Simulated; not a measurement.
# TiO₂: from ε₂ to the dielectric constant ε∞

Anatase (TiO₂) in the tetragonal space group I4₁/amd, a = 3.784 Å and c = 9.515 Å. The program computed the response with r²SCAN, from independent transitions between the bands, on a mesh of 10 × 10 × 10 k-points with the bands interpolated in between, with Gaussian lines of 0.17 eV full width. The field points across the optic axis.

By the Kramers–Kronig relation, ε₂ at all energies fixes ε₁ at zero, which with the ions held still is ε∞.

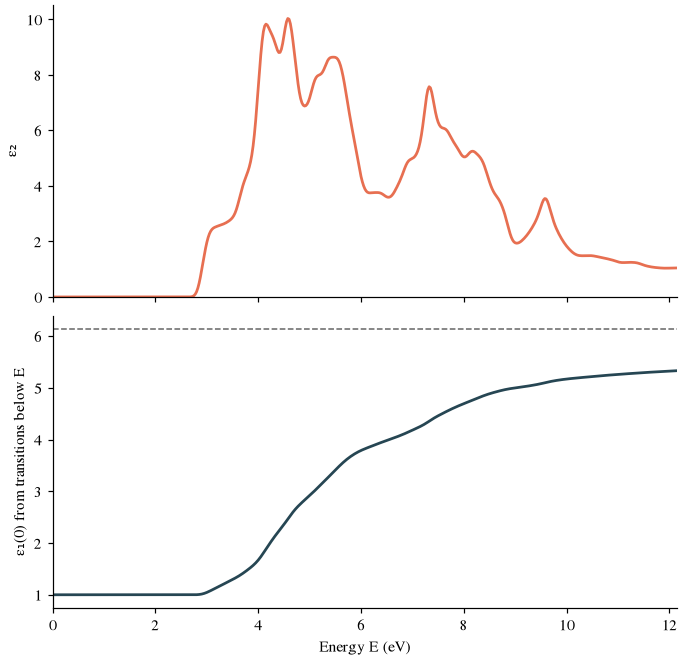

The lower curve adds up the transitions by ε₁(0) = 1 + (2/π) ∫ ε₂(E)/E dE, from zero to the energy on the axis. The dashed line marks where the run's own curve of ε₁ starts, 6.14. Half of what exceeds 1 is reached at 5.7 eV; transitions above 8 eV add 1.44. The integral ends at 5.33; the missing 0.81 belongs to transitions beyond the plot. Weighted with E instead of 1/E, the same integral counts electrons: up to 12 eV it comes to 4.0 electrons for each TiO₂.

Without local fields ε∞ as a rule comes out larger than with them. Excitons are missing, so measured absorption is stronger near its onset. Since r²SCAN tends to underestimate gaps, a measured ε∞ is probably lower.

The run (SCF, optical response and bands, r2SCAN, TiO2, 6 atoms, k-mesh 8×8×8, cutoff 500 eV, dense mesh 10×10×10) took 71 s on 4 threads of Arm Neoverse V2, shared host.
